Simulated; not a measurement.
Geometry relaxation, with input and output: Al2Cu (part 1 of 2)

Al2Cu (slab, 15 atoms in the cell), computed with DFT PBE, scalar-relativistic, plane waves, PAW, no spin polarisation.

The structure derives from a Materials Project entry. The input holds or restrains some coordinates. Forces given for the steps count only the free coordinates. It belongs to a series of runs on one base structure; here: Cu vacancy, atoms relaxed. Figures and captions count atoms from 1; the log counts them from 0 in places.

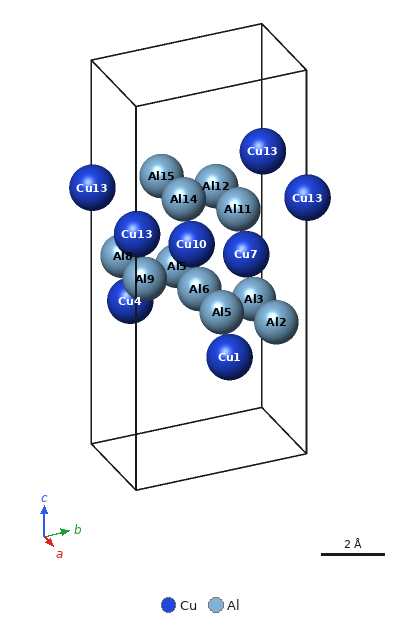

Fig. 1: The input geometry (spheres-only view of the cell of the calculation, with the vacuum cut short, seen slightly off an axis; atoms are numbered from 1 in the order of the input). An atom can appear more than once, as a periodic image.

Input:
```yaml
crystal:
  lattice:
    - [5.74266166, 0.0, 0.0]
    - [-2.87133083, 6.38431584, 0.0]
    - [0.0, 0.0, 23.7702272947]
  atoms:
    - { symbol: Cu, position: [0.80056823, 0.60113646, 0.3786249028] }
    - { symbol: Al, position: [0.70085234, 0.90170469, 0.4055971375] }
    - { symbol: Al, position: [0.20085234, 0.90170469, 0.4055971375] }
    - { symbol: Cu, position: [0.10113646, 0.20227292, 0.4325693825] }
    - { symbol: Al, position: [0.00142057, 0.50284115, 0.4595416274] }
    - { symbol: Al, position: [0.50142057, 0.50284115, 0.4595416274] }
    - { symbol: Cu, position: [0.40170469, 0.80340938, 0.4865138724] }
    - { symbol: Al, position: [0.3019888, 0.10397761, 0.5134861173] }
    - { symbol: Al, position: [0.8019888, 0.10397761, 0.5134861173] }
    - { symbol: Cu, position: [0.70227292, 0.40454584, 0.5404583623] }
    - { symbol: Al, position: [0.60255703, 0.70511407, 0.5674306072] }
    - { symbol: Al, position: [0.10255703, 0.70511407, 0.5674306072] }
    - { symbol: Cu, position: [0.00284115, 0.0056823, 0.5944028522] }
    - { symbol: Al, position: [0.90312526, 0.30625053, 0.6213750972] }
    - { symbol: Al, position: [0.40312526, 0.30625053, 0.6213750972] }
basis:
  ecutwfc: 420.0
  fft_grid_basis: typed
kpoints:
  mp_grid: { grid: [5, 4, 1] }
hamiltonian:
  xc: pbe
scf:
  occupations: { method: gaussian, width: 0.1 }
output:
  forces: true
  eigenvalues: true
efield:
  axis: 3
  dipole_correction: true
  ramp_width: 0.04
relax:
  adjacent_minimum: "off"
  f_tol: 0.04
  max_steps: 40
  constraints: [{ sites: [0, 1, 2, 3, 4, 5, 6] }]
```

Machine: 2 threads of Intel Xeon (Granite Rapids), 32 GiB of memory available, shared host.

Command:
```bash
dft run input.yaml --threads 2 --pin off --max-ram 4423MiB --backend cpu --events-out ev --progress --plain --runs-dir out
```

The program's output:
```
Warning: crystal.symmetry: narrowed to the stabiliser of the k-point mesh — unitary ops 2 → 1; excluded 1 operation that carries a point of the 5×4×1 mesh (shift [0, 0, 0]) off the mesh (the run samples exactly the mesh kpoints.mp_grid names, as under crystal.symmetry.detect: false, and its converged state has the mesh's symmetry, not the crystal's; ε∞, the Born charges and the force constants of a linear response (`dielectric:` by the response, `phonons.method: dfpt`) are averaged over those of the crystal's operations that the state keeps within a tolerance, where `mesh_tensors`, `unaveraged_element` or `gamma_mean_max_change_ev_ang2` stands beside them; a row that `dielectric.field_direction` solves alone is averaged likewise, with nothing beside; a Γ-centred mesh of equal divisions is mapped onto itself by every operation and keeps the whole group, as does a half-shifted one under kpoints.further_shifts: images)
Engine: dft, x86_64-unknown-linux-gnu
Pseudopotentials: kind: paw
Pseudopotential: Cu, paw, valence charge 19, recommended cutoff 420 eV (normal), Cu.paw
Pseudopotential: Al, paw, valence charge 3, recommended cutoff 420 eV (normal), Al.paw
Functional definition: PBE
  parameter kappa = 0.804
  parameter beta = 0.06672455060314922
  exchange = pbe_x(kappa = kappa, mu = beta*pi^2/3)
  correlation = pbe_c(beta = beta)
Crystal: 15 atoms, lattice volume = 871.487 Å³
Basis set: ecut = 420 eV, 17043 PW (Γ), exchange–correlation on 80×96×320 points (8 copies of the dense FFT grid, shifted against one another)
Bands: 78, of which v1, the nominal top of the filled ones, is band 63 counted from 1 (62 counted from 0)
Symmetry: 1 space group operations
k-points: 11 of 20 (time reversal used)
Non-local potential: Cu, projectors of the file, l = 0: 3, l = 1: 2, l = 2: 3, l = 3: 1
Non-local potential: Al, projectors of the file, l = 0: 2, l = 1: 2, l = 2: 1
PAW form: soft (Blöchl's): semilocal exchange-correlation on the pseudo side does not see the compensation charge
PAW one-centre angular grid: Cu, 590 points (default); XC on 64 Gauss nodes
PAW one-centre angular grid: Al, 110 points (default); XC on 64 Gauss nodes
Initial density: superposition of atomic densities (neutral atoms: chi_scale 0, normalization atom), corrected by the library's trained network
Initial wavefunctions: pseudopotential atomic-orbital guess
Functional: x = pbe(κ = 0.804, μ = 0.2195149727645171), c = pbe(β = 0.06672455060314922)
SCF iter   1: F=—  HF=-38496.873639 eV  |F-HF|=—  |Δ(HF+E_count)|=         —  Δρ=1.90e-3  dr2=4.58e-2  ethr=1.77e-3  p=-0.021 e·Å  D=-4.34e-3 V/Å  ΔV_dip=0.10 eV  dr2_dipole=1.88e-4  V_vac-E_F(+/−)=4.28/4.17 eV  ⟨swp⟩=10.5  Hψ=4310  notcnv=0  defer=6
efield: sawtooth ramp at fractional position 0.9800 (placed from the atoms, in the widest stretch of the axis that holds none; the zero of the levels goes with the place), width 0.0400; the density the first Hamiltonian is built on has a dipole p = -0.021 e·Å; the dipole correction subtracts the counter field D = -4.34e-3 V/Å, which shifts the + side's vacuum level by +0.10 eV against the − side's; the planar-averaged density in the ramp window peaks in size at 2.4e-6 e/Å³
preconditioner: auto → LDOS  [metal: Δε(μ)=0.016 eV  Ē_g=6.124 eV  σ=0.100 eV  W_gap=0.09  n_scr=106 (ndim 8)  ℏωp=11.6 eV  f_vac=0.630  D(μ)=10.33/eV (n_scr^D=56)  β→1.0]
SCF iter   2: F=—  HF=-38496.904394 eV  |F-HF|=—  |Δ(HF+E_count)|=   3.08e-2  Δρ=3.34e-3  dr2=6.70e-2  ethr=3.67e-5  p=-0.037 e·Å  D=-7.68e-3 V/Å  ΔV_dip=0.18 eV  dr2_dipole=1.61e-4  V_vac-E_F(+/−)=4.34/4.15 eV  ⟨swp⟩=2.0  Hψ=1749  notcnv=0  defer=77
SCF iter   3: F=—  HF=-38496.898627 eV  |F-HF|=—  |Δ(HF+E_count)|=   5.77e-3  Δρ=2.58e-3  dr2=3.93e-2  ethr=3.67e-5  p=-0.039 e·Å  D=-8.02e-3 V/Å  ΔV_dip=0.19 eV  dr2_dipole=2.30e-5  V_vac-E_F(+/−)=4.33/4.14 eV  ⟨swp⟩=2.0  Hψ=1548  notcnv=0  defer=77
SCF iter   4: F=—  HF=-38496.892480 eV  |F-HF|=—  |Δ(HF+E_count)|=   6.15e-3  Δρ=7.99e-4  dr2=4.79e-3  ethr=3.14e-5  p=-0.040 e·Å  D=-8.22e-3 V/Å  ΔV_dip=0.20 eV  dr2_dipole=4.12e-5  V_vac-E_F(+/−)=4.33/4.13 eV  ⟨swp⟩=2.3  Hψ=1127  notcnv=0  defer=61
SCF iter   5: F=—  HF=-38496.892007 eV  |F-HF|=—  |Δ(HF+E_count)|=   4.73e-4  Δρ=4.11e-4  dr2=1.12e-3  ethr=3.83e-6  p=-0.040 e·Å  D=-8.34e-3 V/Å  ΔV_dip=0.20 eV  dr2_dipole=3.06e-6  V_vac-E_F(+/−)=4.33/4.13 eV  ⟨swp⟩=2.1  Hψ=1180  notcnv=0  defer=47
SCF iter   6: F=—  HF=-38496.891896 eV  |F-HF|=—  |Δ(HF+E_count)|=   1.11e-4  Δρ=2.27e-4  dr2=2.80e-4  ethr=8.98e-7  p=-0.041 e·Å  D=-8.44e-3 V/Å  ΔV_dip=0.20 eV  dr2_dipole=3.41e-6  V_vac-E_F(+/−)=4.33/4.13 eV  ⟨swp⟩=2.0  Hψ=1352  notcnv=0  defer=39
SCF iter   7: F=-38496.891867 eV  HF=-38496.891856 eV  |F-HF|=1.08e-5  |Δ(HF+E_count)|=   3.97e-5  Δρ=2.42e-5  dr2=7.56e-6  ethr=3.20e-8  p=-0.041 e·Å  D=-8.44e-3 V/Å  ΔV_dip=0.20 eV  dr2_dipole=6.66e-7  V_vac-E_F(+/−)=4.33/4.13 eV  ⟨swp⟩=19.5  Hψ=4777  notcnv=0
SCF 1 converged in 7 iterations: F = -38496.891867 eV  dr2 = 7.56e-6
  greatest PAW one-centre occupation: 1.000 electrons in one spin orbital (limit 2), on the Cu atom at site 0 (counted from 0), in its partial waves of l = 0
relax step   1: F+E_penalty+E_count = -38496.89186720 eV  Δ(F+E_penalty+E_count) = +0.000e0 eV  max|allowed force component| = 2.407e-1 eV/Å  Δτ_max = 0.0000 Å  (7 SCF iters, dr2 threshold 4.00e-5 eV, accepted)
Initial density: handed on by an earlier stage of this run
Initial wavefunctions: those handed on with the density
iter 1 solved again at ethr=1.83e-5 eV; its pass at ethr=3.10e-3 eV (dr2=2.28e-2 eV) is discarded
SCF iter   1: F=—  HF=-38496.942648 eV  |F-HF|=—  |Δ(HF+E_count)|=         —  Δρ=1.61e-3  dr2=2.42e-2  ethr=1.83e-5  p=-0.041 e·Å  D=-8.44e-3 V/Å  ΔV_dip=0.20 eV  dr2_dipole=1.11e-4  V_vac-E_F(+/−)=4.32/4.12 eV  ⟨swp⟩=2.0  Hψ=2663  notcnv=0  defer=84
efield: sawtooth ramp at fractional position 0.9800 (handed on by an earlier solve), width 0.0400; the density the first Hamiltonian is built on has a dipole p = -0.041 e·Å; the dipole correction subtracts the counter field D = -8.44e-3 V/Å, which shifts the + side's vacuum level by +0.20 eV against the − side's; the planar-averaged density in the ramp window peaks in size at 1.9e-6 e/Å³
preconditioner: auto → LDOS  [metal: Δε(μ)=0.022 eV  Ē_g=6.127 eV  σ=0.100 eV  W_gap=0.13  n_scr=106 (ndim 8)  ℏωp=11.6 eV  f_vac=0.629  D(μ)=10.42/eV (n_scr^D=56)  β→1.0]
SCF iter   2: F=—  HF=-38496.938085 eV  |F-HF|=—  |Δ(HF+E_count)|=   4.56e-3  Δρ=1.18e-3  dr2=1.62e-2  ethr=1.83e-5  p=-0.039 e·Å  D=-8.05e-3 V/Å  ΔV_dip=0.19 eV  dr2_dipole=2.77e-6  V_vac-E_F(+/−)=4.31/4.12 eV  ⟨swp⟩=2.0  Hψ=1413  notcnv=0  defer=84
SCF iter   3: F=—  HF=-38496.935188 eV  |F-HF|=—  |Δ(HF+E_count)|=   2.90e-3  Δρ=7.93e-4  dr2=3.41e-3  ethr=1.30e-5  p=-0.039 e·Å  D=-8.08e-3 V/Å  ΔV_dip=0.19 eV  dr2_dipole=3.13e-5  V_vac-E_F(+/−)=4.32/4.12 eV  ⟨swp⟩=2.0  Hψ=1233  notcnv=0  defer=84
SCF iter   4: F=—  HF=-38496.934653 eV  |F-HF|=—  |Δ(HF+E_count)|=   5.35e-4  Δρ=3.88e-4  dr2=1.08e-3  ethr=2.73e-6  p=-0.039 e·Å  D=-8.09e-3 V/Å  ΔV_dip=0.19 eV  dr2_dipole=1.33e-5  V_vac-E_F(+/−)=4.32/4.12 eV  ⟨swp⟩=2.0  Hψ=1460  notcnv=0  defer=84
SCF iter   5: F=—  HF=-38496.934557 eV  |F-HF|=—  |Δ(HF+E_count)|=   9.65e-5  Δρ=1.89e-4  dr2=2.76e-4  ethr=8.65e-7  p=-0.039 e·Å  D=-8.04e-3 V/Å  ΔV_dip=0.19 eV  dr2_dipole=4.05e-6  V_vac-E_F(+/−)=4.31/4.12 eV  ⟨swp⟩=2.3  Hψ=1059  notcnv=0  defer=84
SCF iter   6: F=—  HF=-38496.934545 eV  |F-HF|=—  |Δ(HF+E_count)|=   1.14e-5  Δρ=1.02e-4  dr2=6.69e-5  ethr=2.21e-7  p=-0.039 e·Å  D=-8.01e-3 V/Å  ΔV_dip=0.19 eV  dr2_dipole=8.61e-7  V_vac-E_F(+/−)=4.31/4.12 eV  ⟨swp⟩=2.5  Hψ=1308  notcnv=0  defer=84
SCF iter   7: F=—  HF=-38496.934539 eV  |F-HF|=—  |Δ(HF+E_count)|=   6.89e-6  Δρ=1.88e-5  dr2=4.11e-6  ethr=5.35e-8  p=-0.039 e·Å  D=-7.99e-3 V/Å  ΔV_dip=0.19 eV  dr2_dipole=2.64e-7  V_vac-E_F(+/−)=4.31/4.12 eV  ⟨swp⟩=2.3  Hψ=1231  notcnv=0  defer=84
SCF iter   8: F=-38496.934541 eV  HF=-38496.934541 eV  |F-HF|=1.50e-7  |Δ(HF+E_count)|=   2.44e-6  Δρ=8.68e-6  dr2=5.39e-7  ethr=2.90e-9  p=-0.038 e·Å  D=-7.99e-3 V/Å  ΔV_dip=0.19 eV  dr2_dipole=2.20e-8  V_vac-E_F(+/−)=4.31/4.12 eV  ⟨swp⟩=17.6  Hψ=4324  notcnv=0
SCF 2 converged in 8 iterations: F = -38496.934541 eV  dr2 = 5.39e-7
relax step   2: F+E_penalty+E_count = -38496.93454121 eV  Δ(F+E_penalty+E_count) = -4.267e-2 eV  max|allowed force component| = 1.293e-1 eV/Å  Δτ_max = 0.0669 Å  (8 SCF iters, dr2 threshold 3.62e-6 eV, accepted)
SCF iter   1: F=—  HF=-38496.952281 eV  |F-HF|=—  |Δ(HF+E_count)|=         —  Δρ=1.24e-3  dr2=1.48e-2  ethr=1.38e-4  p=-0.038 e·Å  D=-7.99e-3 V/Å  ΔV_dip=0.19 eV  dr2_dipole=8.37e-8  V_vac-E_F(+/−)=4.31/4.12 eV  ⟨swp⟩=2.8  Hψ=1664  notcnv=0  defer=82
efield: sawtooth ramp at fractional position 0.9800 (handed on by an earlier solve), width 0.0400; the density the first Hamiltonian is built on has a dipole p = -0.038 e·Å; the dipole correction subtracts the counter field D = -7.99e-3 V/Å, which shifts the + side's vacuum level by +0.19 eV against the − side's; the planar-averaged density in the ramp window peaks in size at 1.9e-6 e/Å³
preconditioner: auto → LDOS  [metal: Δε(μ)=0.005 eV  Ē_g=6.111 eV  σ=0.100 eV  W_gap=0.03  n_scr=106 (ndim 8)  ℏωp=11.6 eV  f_vac=0.628  D(μ)=10.40/eV (n_scr^D=56)  β→1.0]
SCF iter   2: F=—  HF=-38496.949588 eV  |F-HF|=—  |Δ(HF+E_count)|=   2.69e-3  Δρ=1.14e-3  dr2=9.42e-3  ethr=1.18e-5  p=-0.037 e·Å  D=-7.74e-3 V/Å  ΔV_dip=0.18 eV  dr2_dipole=4.29e-5  V_vac-E_F(+/−)=4.31/4.12 eV  ⟨swp⟩=2.0  Hψ=1628  notcnv=0  defer=82
SCF iter   3: F=—  HF=-38496.949036 eV  |F-HF|=—  |Δ(HF+E_count)|=   5.53e-4  Δρ=1.03e-3  dr2=5.41e-3  ethr=7.54e-6  p=-0.037 e·Å  D=-7.64e-3 V/Å  ΔV_dip=0.18 eV  dr2_dipole=3.43e-5  V_vac-E_F(+/−)=4.30/4.12 eV  ⟨swp⟩=2.0  Hψ=1467  notcnv=0  defer=82
SCF iter   4: F=—  HF=-38496.948051 eV  |F-HF|=—  |Δ(HF+E_count)|=   9.84e-4  Δρ=1.25e-4  dr2=2.79e-4  ethr=4.32e-6  p=-0.037 e·Å  D=-7.64e-3 V/Å  ΔV_dip=0.18 eV  dr2_dipole=9.99e-6  V_vac-E_F(+/−)=4.31/4.12 eV  ⟨swp⟩=2.2  Hψ=1222  notcnv=0  defer=82
SCF iter   5: F=—  HF=-38496.948043 eV  |F-HF|=—  |Δ(HF+E_count)|=   7.85e-6  Δρ=5.24e-5  dr2=5.61e-5  ethr=2.23e-7  p=-0.037 e·Å  D=-7.61e-3 V/Å  ΔV_dip=0.18 eV  dr2_dipole=2.41e-6  V_vac-E_F(+/−)=4.30/4.12 eV  ⟨swp⟩=2.0  Hψ=1221  notcnv=0  defer=82
SCF iter   6: F=—  HF=-38496.947941 eV  |F-HF|=—  |Δ(HF+E_count)|=   1.02e-4  Δρ=8.47e-5  dr2=4.24e-5  ethr=4.49e-8  p=-0.037 e·Å  D=-7.59e-3 V/Å  ΔV_dip=0.18 eV  dr2_dipole=2.10e-7  V_vac-E_F(+/−)=4.30/4.12 eV  ⟨swp⟩=2.0  Hψ=1448  notcnv=0  defer=82
SCF iter   7: F=—  HF=-38496.947937 eV  |F-HF|=—  |Δ(HF+E_count)|=   4.16e-6  Δρ=1.33e-5  dr2=1.63e-6  ethr=3.39e-8  p=-0.036 e·Å  D=-7.57e-3 V/Å  ΔV_dip=0.18 eV  dr2_dipole=5.33e-8  V_vac-E_F(+/−)=4.30/4.12 eV  ⟨swp⟩=2.0  Hψ=1090  notcnv=0  defer=82
SCF iter   8: F=—  HF=-38496.947938 eV  |F-HF|=—  |Δ(HF+E_count)|=   1.34e-6  Δρ=3.97e-6  dr2=1.25e-7  ethr=1.30e-9  p=-0.036 e·Å  D=-7.57e-3 V/Å  ΔV_dip=0.18 eV  dr2_dipole=4.05e-9  V_vac-E_F(+/−)=4.30/4.12 eV  ⟨swp⟩=2.0  Hψ=1238  notcnv=0  defer=82
SCF iter   9: F=-38496.947938 eV  HF=-38496.947938 eV  |F-HF|=2.31e-8  |Δ(HF+E_count)|=   2.35e-7  Δρ=3.57e-6  dr2=7.93e-8  ethr=8.00e-11  p=-0.036 e·Å  D=-7.56e-3 V/Å  ΔV_dip=0.18 eV  dr2_dipole=1.76e-9  V_vac-E_F(+/−)=4.30/4.12 eV  ⟨swp⟩=17.3  Hψ=4284  notcnv=0
SCF 3 converged in 9 iterations: F = -38496.947938 eV  dr2 = 7.93e-8
relax step   3: F+E_penalty+E_count = -38496.94793842 eV  Δ(F+E_penalty+E_count) = -1.340e-2 eV  max|allowed force component| = 2.431e-2 eV/Å  Δτ_max = 0.0540 Å  (9 SCF iters, accepted)
```

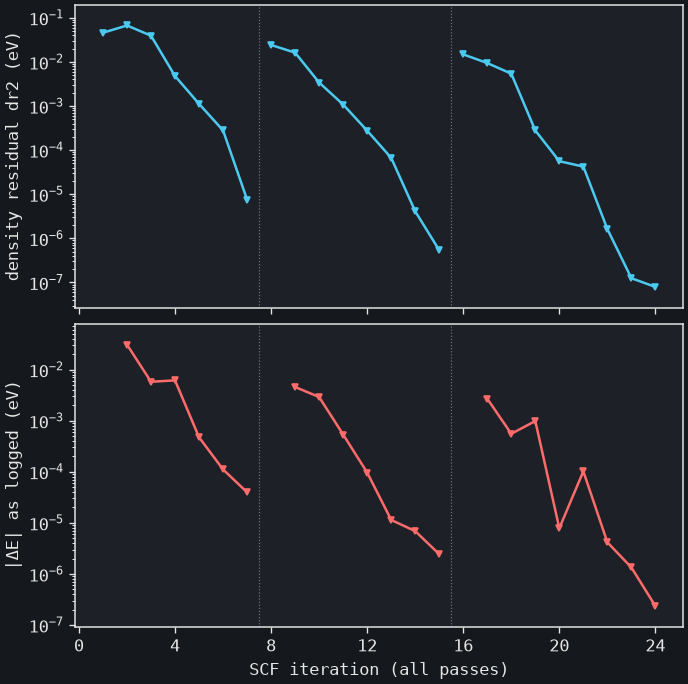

Fig. 2: Convergence of the self-consistent field: density residual dr2 and size of the energy change against the SCF iteration. The dotted lines part the SCF passes of the relaxation: geometry steps, rejected trials and re-solves on a re-selected basis. The passes take 7, 8 and 9 iterations.

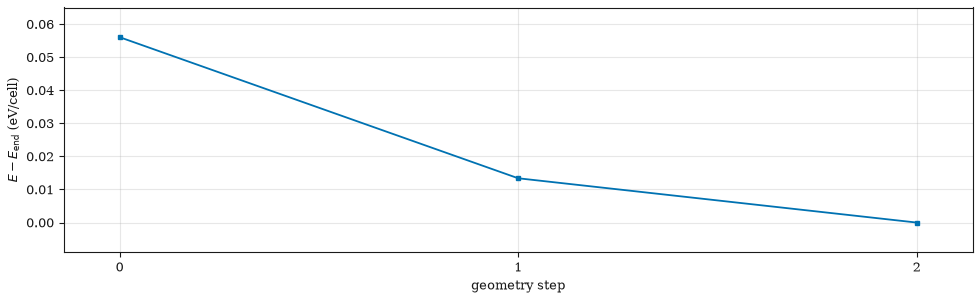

Fig. 3: Progress of the restrained relaxation, step by step (the first geometry is step 0 here and step 1 in the log).

Cost: the PBE relaxation behind this (15 atoms in its input) took 77 s of wall time on 2 threads of Intel Xeon 6975P-C (Granite Rapids). The machine was shared with other jobs. The program was a development build.
